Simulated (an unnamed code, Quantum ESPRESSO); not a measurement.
# RbCl (Fm-3m): Raman and infrared activity, part 3 of 3

Which lines does RbCl (Fm-3m) show in Raman and infrared spectra?

Quantum ESPRESSO 8.0 development, patched; DFT LDA, scalar-relativistic, plane waves, PseudoDojo norm-conserving pseudopotentials.

So far. Step 5 (Linear response at Γ): The acoustic modes at Γ come out as far as 0.5 cm⁻¹ from zero, where they should vanish, a small numerical error; the Born charges miss their sum rule by 4.0e-5 e, which is good. Step 6 (Zone-centre analysis): The rule moves no optical mode by more than 0.1 cm⁻¹. The relaxed cell has a = 6.378 Å (conventional setting).

The database entry behind the starting cell differs from later determinations by our own check (about 0.5 % short), so it need not match the best structure at ambient conditions.

### 8. Sum rules set otherwise: a sum rule for molecules or wires on a crystal

This rule also removes rotations, which suits molecules and not a crystal; it is tried to see the harm.

Contents of dynmat.in:

```
&input
   fildyn = 'g.dyn'
   asr = 'zero-dim'
   fileig = 'dynmat.eig'
   lperm = .true.
/
```

Run with:

```bash
dynmat.x -in dynmat.in > dynmat.out
```

The program printed:

```text
[banner, memory and clock lines left out]
Program DYNMAT v.8.0dev

     Reading Dynamical Matrix from file g.dyn
     ...Force constants read
     ...epsilon and Z* read
     ...Raman cross sections read
     Warning: this looks like a crystal, not a molecule in a box: use asr = 'crystal'
     Acoustic Sum Rule: || Z*(ASR) - Z*(orig)|| =    5.359669E-05
     Acoustic Sum Rule: ||dyn(ASR) - dyn(orig)||=    9.335526E-02
     Message from routine dynmat:
     WARNING: the charges keep any dipole. Ignore the strengths of the modes set to zero; with q typed a rigid rotation may get a frequency
     A direction for q was not specified:TO-LO splitting will be absent

     Polarizability (A^3 units)
     multiply by 0.663723 for Clausius-Mossotti correction (not under assume_isolated = 'mt')
         7.844316    0.000000    0.000000
        -0.000000    7.844316    0.000000
         0.000000    0.000000    7.844316

     IR activities are in (D/A)^2/amu units

# mode   [cm-1]    [THz]      IR
    1     -0.00   -0.0000    0.1498
    2     -0.00   -0.0000    0.2207
    3     -0.00   -0.0000    0.0176
    4      0.00    0.0000    0.9800
    5      0.00    0.0000    1.1017
    6    131.92    3.9550    1.2349

Electronic dielectric permittivity tensor (relative, adimensional)
         2.519958    0.000000    0.000000
        -0.000000    2.519958    0.000000
         0.000000    0.000000    2.519958

 ... with zone-center polar mode contributions
         3.297768   -0.777810   -0.777810
        -0.777810    3.297768    0.777810
        -0.777810    0.777810    3.297768
```

The run ended normally, but on settings that are not sound.

The fault: a sum rule for molecules or wires on a crystal; 2 optical modes are projected out to zero frequency, as if they were rotations, and the static dielectric tensor is spoilt.

For a crystal the rule has to be 'simple' or 'crystal'.

Zone-centre frequencies as printed; negative means imaginary. Modes:

| mode | frequency (cm⁻¹) |
| --- | --- |
| 1 | 0 |
| 2 | 0 |
| 3 | 0 |
| 4 | 0 |
| 5 | 0 |
| 6 | 131.9 |

### 9. The LO-TO splitting (1 0 0)

A longitudinal polar mode sets up a macroscopic field that stiffens it; the term hangs on the direction from which q goes to zero.

Contents of dynmat.in:

```
&input
   fildyn = 'g.dyn'
   asr = 'simple'
   fileig = 'dynmat.eig'
   q(1) = 1.0
   q(2) = 0.0
   q(3) = 0.0
/
```

Run with:

```bash
dynmat.x -in dynmat.in > dynmat.out
```

The program printed:

```text
[banner, memory and clock lines left out]
Program DYNMAT v.8.0dev

     Reading Dynamical Matrix from file g.dyn
     ...Force constants read
     ...epsilon and Z* read
     ...Raman cross sections read

     Polarizability (A^3 units)
     multiply by 0.663723 for Clausius-Mossotti correction (not under assume_isolated = 'mt')
         7.844316    0.000000    0.000000
        -0.000000    7.844316    0.000000
         0.000000    0.000000    7.844316

     IR activities are in (D/A)^2/amu units

# mode   [cm-1]    [THz]      IR
    1     -0.00   -0.0000    0.0000
    2     -0.00   -0.0000    0.0000
    3      0.00    0.0000    0.0000
    4    131.92    3.9550    1.2349
    5    131.92    3.9550    1.2349
    6    183.08    5.4887    1.2349
```

Numbers from this step:

```
highest mode moved by the LO-TO term : 183.1 cm⁻¹
```

Zone-centre frequencies as printed; negative means imaginary. Modes:

| mode | frequency (cm⁻¹) |
| --- | --- |
| 1 | 0 |
| 2 | 0 |
| 3 | 0 |
| 4 | 131.9 |
| 5 | 131.9 |
| 6 | 183.1 |

The field moves one mode, from 132 to 183 cm⁻¹; the others stay.

### 10. Cross-check with the unnamed code

A second program on the same cell, potentials, cutoff and meshes tests the implementation of the phonon response, not its convergence. Its field response is summed in its own way. Its k mesh is centred on Γ.

This step: DFT LDA, scalar-relativistic, plane waves, PseudoDojo norm-conserving pseudopotentials (unnamed code).

Contents of input.yaml:

```yaml
crystal:
  lattice:
    - [-3.188852714, 0.0, 3.188852714]
    - [0.0, 3.188852714, 3.188852714]
    - [-3.188852714, 3.188852714, 0.0]
  atoms:
    - { symbol: Rb, position: [0.0, 0.0, 0.0] }
    - { symbol: Cl, position: [0.5, 0.5, 0.5] }
kpoints:
  mp_grid: { grid: [6, 6, 6] }
hamiltonian:
  xc: lda
  pseudopotentials: { kind: nc, accuracy: standard }
scf:
  occupations: { method: fixed }
output:
  eigenvalues: true
basis:
  ecutwfc: 761.919
phonons:
  method: dfpt
  dielectric: true
  rigid_motions: translations
  raman: true
```

Run with:

```bash
dft run input.yaml --threads 2 --pin off --max-ram 4096MiB --backend cpu --events-out ev --progress --plain --runs-dir out
```

The program printed:

```text
Engine: dft, x86_64-unknown-linux-gnu
Pseudopotentials: kind: nc
Pseudopotential: Rb, nc, valence charge 9, recommended cutoff 571.439111 eV (normal), Rb.nc.paw (PseudoDojo's, or run here from an input of PseudoDojo's; its table is named by hamiltonian.pseudopotentials.accuracy)
Pseudopotential: Cl, nc, valence charge 7, recommended cutoff 761.918815 eV (normal), Cl.nc.paw (PseudoDojo's, or run here from an input of PseudoDojo's; its table is named by hamiltonian.pseudopotentials.accuracy)
Functional definition: SPW92
  exchange = slater_x
  correlation = pw_c
Crystal: 2 atoms, lattice volume = 64.853 Å³
Basis set: ecut = 761.919 eV, 3119 PW (Γ), exchange–correlation on 90×90×90 points (8 copies of the dense FFT grid, shifted against one another)
Bands: 12, of which v1, the nominal top of the filled ones, is band 8 counted from 1 (7 counted from 0)
Symmetry: 48 space group operations
k-points: 30 of 216 (irreducible under 8 space group operations, time reversal used)
Non-local potential: Rb, projectors of the file, l = 0: 2, l = 1: 2, l = 2: 2
Non-local potential: Cl, projectors of the file, l = 0: 2, l = 1: 2, l = 2: 2
Initial density: superposition of atomic densities (chi_scale 0.1, normalization cell, long waves kept (reshape's long-wave potential 0.00 eV rms))
Initial wavefunctions: pseudopotential atomic-orbital guess
Functional: x = slater, c = lda
SCF iter   1: F=—  HF=-1188.622057 eV  |F-HF|=—  |Δ(HF+E_count)|=         —  Δρ=4.04e-2  dr2=1.86e0  ethr=3.10e-3  ⟨swp⟩=5.2  Hψ=2119  notcnv=0  defer=36
preconditioner: auto → none  [insulator: Δε(μ)=3.698 eV  Ē_g=13.574 eV  n_scr=14 (ndim 8)  ℏωp=17.3 eV  f_vac=0.000  ε∞_Penn≈2.6]
SCF iter   2: F=—  HF=-1187.882803 eV  |F-HF|=—  |Δ(HF+E_count)|=   7.39e-1  Δρ=1.12e-2  dr2=1.27e-1  ethr=3.10e-3  ⟨swp⟩=3.0  Hψ=1056  notcnv=0  defer=44
SCF iter   3: F=—  HF=-1187.848424 eV  |F-HF|=—  |Δ(HF+E_count)|=   3.44e-2  Δρ=3.70e-3  dr2=1.17e-2  ethr=7.97e-4  ⟨swp⟩=2.0  Hψ=541  notcnv=0  defer=58
SCF iter   4: F=—  HF=-1187.847686 eV  |F-HF|=—  |Δ(HF+E_count)|=   7.38e-4  Δρ=9.98e-4  dr2=7.21e-4  ethr=7.29e-5  ⟨swp⟩=2.3  Hψ=615  notcnv=0  defer=58
SCF iter   5: F=—  HF=-1187.847836 eV  |F-HF|=—  |Δ(HF+E_count)|=   1.50e-4  Δρ=7.26e-5  dr2=3.50e-6  ethr=4.51e-6  ⟨swp⟩=2.8  Hψ=655  notcnv=0  defer=58
SCF iter   6: F=—  HF=-1187.847840 eV  |F-HF|=—  |Δ(HF+E_count)|=   3.46e-6  Δρ=8.85e-6  dr2=2.45e-8  ethr=2.19e-8  ⟨swp⟩=2.4  Hψ=557  notcnv=0  defer=40
SCF iter   7: F=—  HF=-1187.847865 eV  |F-HF|=—  |Δ(HF+E_count)|=   2.52e-5  Δρ=1.19e-6  dr2=7.05e-10  ethr=1.53e-10  ⟨swp⟩=2.5  Hψ=602  notcnv=0  defer=20
SCF iter   8: F=-1187.847865 eV  HF=-1187.847865 eV  |F-HF|=1.82e-12  |Δ(HF+E_count)|=  2.77e-10  Δρ=8.62e-8  dr2=3.51e-12  ethr=1.00e-12  ⟨swp⟩=10.9  Hψ=2912  notcnv=0
SCF 1 converged in 8 iterations: F = -1187.847865 eV  dr2 = 3.51e-12
NSCF: frozen V_eff on 3 k-points
DFPT response loops at Γ: preconditioner auto → none (the input reference at scf.mixing.eps_inf says where Resta's filter doesn't serve); β = 0.50; Broyden in place of MSR1
── the response to a field inside a basis, on 6×6×6 k-points: an SCF that follows is theirs, and a resumed run solves both again ──
Bands: 9, of which v1, the nominal top of the filled ones, is band 8 counted from 1 (7 counted from 0)
k-points: 28 of 216 (irreducible under 12 space group operations)
Initial density: handed on by an earlier stage of this run
Initial wavefunctions: pseudopotential atomic-orbital guess (no wavefunctions were taken with the density)
Eigensolver: Dense (28 Hₖ)
SCF iter   1: F=—  HF=-1187.847048 eV  |F-HF|=—  |Δ(HF+E_count)|=         —  Δρ=6.40e-5  dr2=2.83e-7  ethr=1.00e-1
preconditioner: auto → none  [insulator: Δε(μ)=5.073 eV  Ē_g=12.033 eV  n_scr=14 (ndim 8)  ℏωp=17.3 eV  f_vac=0.060  ε∞_Penn≈3.1]
SCF iter   2: F=—  HF=-1187.847048 eV  |F-HF|=—  |Δ(HF+E_count)|=   3.13e-7  Δρ=3.17e-5  dr2=6.81e-8  ethr=1.77e-9
SCF iter   3: F=—  HF=-1187.847048 eV  |F-HF|=—  |Δ(HF+E_count)|=   1.09e-7  Δρ=2.32e-6  dr2=4.34e-9  ethr=4.25e-10
SCF iter   4: F=-1187.847048 eV  HF=-1187.847048 eV  |F-HF|=2.27e-12  |Δ(HF+E_count)|=   1.44e-9  Δρ=2.54e-7  dr2=1.95e-11  ethr=2.71e-11
SCF 1 converged in 4 iterations: F = -1187.847048 eV  dr2 = 1.95e-11
DFPT response loops at Γ: mixed as the last ones told, above
DFPT response loops at Γ: mixed as the last ones told, above
DFPT response loops at Γ: mixed as the last ones told, above
SCF converged after 8 iterations
Free energy (F): -1187.847865 eV
Harris-Foulkes:  -1187.847865 eV  (|F-HF|=1.82e-12)
Internal energy: -1187.847865 eV  (E = F + TS)
E sigma→0 (E₀):  -1187.847865 eV
Fermi energy:    1.445698 eV
--- Per-component energies (eV) ---
  E_band       = -97.407399
  E_kinetic    = 350.948566
  E_local      = -626.192534  (includes V_loc(G=0)·N_el)
  E_nonlocal   = 28.943550
  E_hartree    = 200.158343
  E_xc         = -313.836481
  E_vxc        = -251.423663  (∫ρ·V_xc dr)
  E_ewald      = -827.869308
  E_smearing   = -0.000000  (= −TS)
  E_closure    = -0.000000  (closes the sum)
  Σ components = -1187.847865   (vs F -1187.847865, Δ=0.00e0)
--- Band table (eV; the first three rows and the last of 30) ---
  k-point 0: bands = [... 4 lower, -6.2599, 1.4457, 1.4457, 1.4457, 6.2938, 9.1910, 9.1910, 9.1910]
  k-point 1: bands = [... 4 lower, -6.2460, 1.1135, 1.3244, 1.3244, 7.0002, 9.0016, 9.5741, 9.5741]
  k-point 2: bands = [... 4 lower, -6.2189, 0.5819, 1.0988, 1.0988, 8.4174, 9.0730, 10.6440, 10.6440]
  k-point 29: bands = [... 4 lower, -6.4133, 1.1291, 1.3526, 1.3526, 7.1994, 9.5782, 11.2444, 11.5261]
--- Phonons (Γ-DFPT): 2 representative perturbations + reference, on 30 of 216 k-points (Σ response iterations 6) ---
  k mesh reduced under 8 symmetry operations, with k and −k counted as one. Each operation leaves every solved perturbation unchanged. A smaller set is not considered because the run solves the response to a homogeneous field
  ASR residual: 1.078e-4 → 0.000e0 eV/Å²; symmetrization residual: 5.192e-7 eV/Å²
  ASR residual per site (eV/Å²): 3.64e-5 1.08e-4
  Γ frequencies (cm⁻¹): 0.00 0.00 0.00 131.92 131.92 131.92
  ε∞ (high-frequency dielectric tensor):
        2.519568    -0.000000     0.000000
        0.000000     2.519568    -0.000000
        0.000000     0.000000     2.519568
  ε⁰ (static dielectric tensor: ions relaxed, cell fixed):
        4.853053    -0.000000     0.000000
        0.000000     4.853053     0.000000
       -0.000000     0.000000     4.853053
  ε⁰ − ε∞ (ionic part):
        2.333485    -0.000000    -0.000000
       -0.000000     2.333485     0.000000
       -0.000000     0.000000     2.333485
  softest optical mode at Γ: 131.92 cm⁻¹; the repairs (sum rule, projections) moved no ω² at Γ by more than (0.92 cm⁻¹)²
  Born effective charges Z* (e; rows j = field, columns β = displacement):
    site 0:
         1.15805   -0.00000    0.00000
         0.00000    1.15805    0.00000
        -0.00000    0.00000    1.15805
    site 1:
        -1.15805    0.00000   -0.00000
         0.00000   -1.15805    0.00000
         0.00000   -0.00000   -1.15805
  Z* charge neutrality: 1.158e-5 e pre-enforcement
  k-mesh period / interband length: 27.1 Å / 1.26 Å = 21.48 at k = (0.0000, 0.0000, 0.0000), direct gap 4.848 eV — 14 or more, which is no proof of convergence
  Raman tensors (in the event stream and the table raman_tensors.tsv): an entry may err by 5.7e-4 Å², one of the second-order susceptibility by 1.4e-20 pm/V (basis, points and sum rule); their sum over the sites missed zero by 7.032e-21 Å² ahead of its enforcement
  optical modes at Γ without the LO–TO term, one row a degenerate level:
      ω (cm⁻¹)  modes    IR ((D/Å)²/amu)  static Raman (Å⁴/amu)  depolarisation
        131.92      3             3.7043                 0.0000               —
  optical modes at Γ + LO–TO along q̂ = [1.0000, 0.0000, 0.0000]:
      ω (cm⁻¹)  modes    IR ((D/Å)²/amu)  static Raman (Å⁴/amu)  depolarisation
        131.92      2             2.4696                 0.0000               —
        183.08      1             1.2348                 0.0000               —
  optical modes at Γ + LO–TO along q̂ = [0.0000, 1.0000, 0.0000]:
      ω (cm⁻¹)  modes    IR ((D/Å)²/amu)  static Raman (Å⁴/amu)  depolarisation
        131.92      2             2.4696                 0.0000               —
        183.08      1             1.2348                 0.0000               —
  optical modes at Γ + LO–TO along q̂ = [0.0000, 0.0000, 1.0000]:
      ω (cm⁻¹)  modes    IR ((D/Å)²/amu)  static Raman (Å⁴/amu)  depolarisation
        131.92      2             2.4696                 0.0000               —
        183.08      1             1.2348                 0.0000               —
```

The job ended after 73 s (2 threads; peak memory 0.77 GiB; 2.4 min of CPU time).

Numbers from this step:

```yaml
sum_rule_residual_before_enforcement: 1.08e-4 eV/Å²
miss_of_the_charge_sum_rule: 1.16e-5 e
mean_high_frequency_dielectric_constant: 2.520
```

Transverse modes. Lines of the infrared spectrum (strongest = 100):

| position (cm⁻¹) | label | IR intensity ((D/Å)²/amu), degenerate modes summed, relative |
| --- | --- | --- |
| 132 | T1u | 100 |

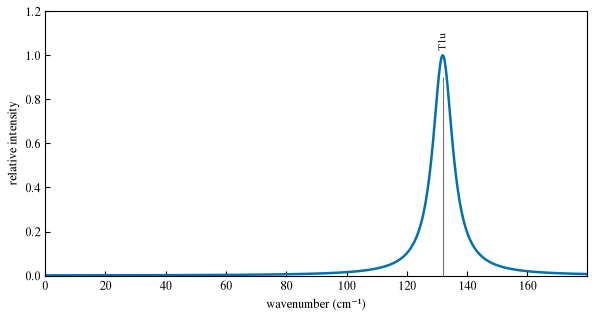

The infrared spectrum, broadened with Lorentzians of width 8 cm⁻¹; bars mark the lines.

### 11. Side by side: QE PseudoDojo and the unnamed code, PseudoDojo

Numbers from this step:

```
root-mean-square difference : 0 cm⁻¹
largest difference          : 0 cm⁻¹
```

Frequencies side by side, by row:

| q (reciprocal lattice) | mode | QE PseudoDojo (cm⁻¹) | unnamed code, PseudoDojo (cm⁻¹) |
| --- | --- | --- | --- |
| 0 0 0 | 1 | 0 | 0 |
| 0 0 0 | 2 | 0 | 0 |
| 0 0 0 | 3 | 0 | 0 |
| 0 0 0 | 4 | 131.9 | 131.9 |
| 0 0 0 | 5 | 131.9 | 131.9 |
| 0 0 0 | 6 | 131.9 | 131.9 |

The two runs side by side. Further quantities:

| quantity | QE PseudoDojo | unnamed code, PseudoDojo |
| --- | --- | --- |
| mean ε∞ | 2.52 | 2.52 |
| largest Born charge in size (e; the first before, the second after the charge sum rule) | 1.158 | 1.158 |
| summed IR intensity ((D/Å)²/amu) | 3.705 | 3.704 |

At the zone centre the largest difference (acoustic modes at Γ apart) is 0.008 % of the highest mode.

### 12. Outcome

```
space group after relaxation                                           : Fm-3m
volume per atom                                                        : 32.4 Å³
gap on the k-mesh                                                      : 4.85 eV
highest optical zone-centre mode (no LO-TO term)                       : 131.9 cm⁻¹
highest mode moved by the LO-TO term                                   : 183.1 cm⁻¹
mean high-frequency dielectric constant                                : 2.52
largest Born charge in size (third of the trace)                       : 1.16 e
mean static dielectric constant                                        : 4.85
imaginary optical modes at the zone centre (no q mesh in this session) : none
largest difference from the unnamed code, PseudoDojo                             : 0 cm⁻¹
```

**Reading.** No mode is Raman active in this structure; the strongest infrared line lies at 132 cm⁻¹. At the LDA level the optical modes of RbCl (Fm-3m) at the zone centre (no LO-TO term) lie at 132 cm⁻¹. Along the directions run, the highest mode that the macroscopic field moves lies at 183 cm⁻¹. Lattice motion raises the mean dielectric constant from 2.52 to 4.853. The Born charge of Rb is 1.158 e against a formal charge of +1, somewhat above it. The Lyddane-Sachs-Teller relation holds: (ωLO/ωTO)² is 1.93 and ε₀/ε∞ is 1.93. QE PseudoDojo and the unnamed code, PseudoDojo agree to 0.01 cm⁻¹ (0.008 % of the highest mode compared) on all solved modes but the acoustic ones at Γ, without the LO-TO term. These are harmonic frequencies at zero temperature: anharmonic shifts and linewidths and thermal expansion are left out. The build is a development version in which the Raman tensors of release 7.5 are mended; dynmat.x leaves out the electro-optic term of LO lines.

[Host names and launcher messages were left out of these logs when they were recorded.]

[Logs are printed without paths, hosts, clocks, repeated set-up lines and the standing remarks that a program may print on its own settings, such as how far it seeks lower states.]

[Hosts, paths, dates, database ids (printed as entryN), source tags and the programs' standing remarks are cut or masked in the printed files.]
